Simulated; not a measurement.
# Vibrational spectrum of crystalline Co

Cobalt (Co, space group P6₃/mmc, No. 194); a = 2.495 Å and c = 4.035 Å. The plot shows phonons computed with PBE by density-functional perturbation theory on 6 × 6 × 3 wavevectors (a plane-wave cutoff of 420 eV and 18 × 18 × 9 k-points), at the computed lattice constants. Dots mark the points of the path between which the lines are smooth curves.

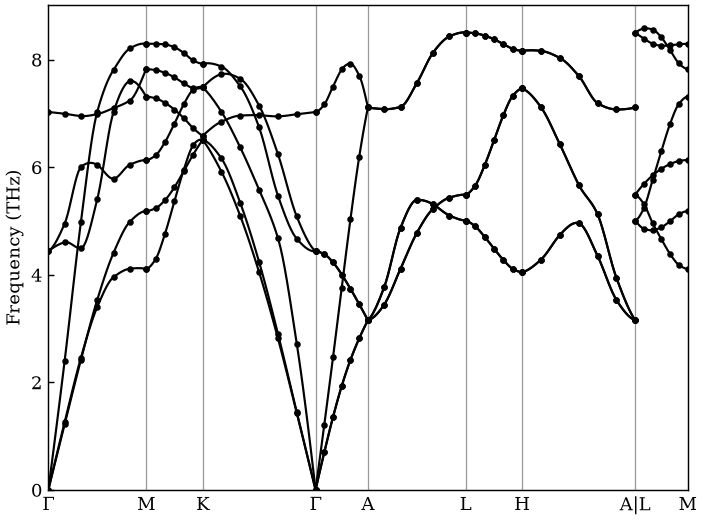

The primitive cell holds two atoms, which makes six branches: three acoustic ones and three optical ones. The highest frequency on these lines is 8.58 THz, between L and M, about 17 % of the way from L. Along Γ–A, for example, the two lowest branches coincide: they are the transverse acoustic pair, which reaches 3.15 THz at A.

| point | frequencies (THz) |
| --- | --- |
| Γ | 0.00 (3×), 4.44 (2×), 7.03 |
| M | 4.11, 5.19, 6.13, 7.31, 7.82, 8.30 |
| K | 6.51 (2×), 6.58, 7.49 (2×), 7.92 |
| A | 3.15 (4×), 7.11 (2×) |
| L | 5.01 (2×), 5.49 (2×), 8.51 (2×) |
| H | 4.05 (2×), 7.46 (2×), 8.16 (2×) |

The run is spin-polarised and ferromagnetic; other magnetic orders weren't compared here.

Run time: 2.4 min on 1 × NVIDIA GB200 (shared by up to 2 runs) with 16 threads of Arm Neoverse V2, shared host (DFPT phonons and electron-phonon coupling, PBE, spin-polarised, Co, 2 atoms, k-mesh 18×18×9, cutoff 420 eV, q-mesh 6×6×3, dense mesh 24×24×12).
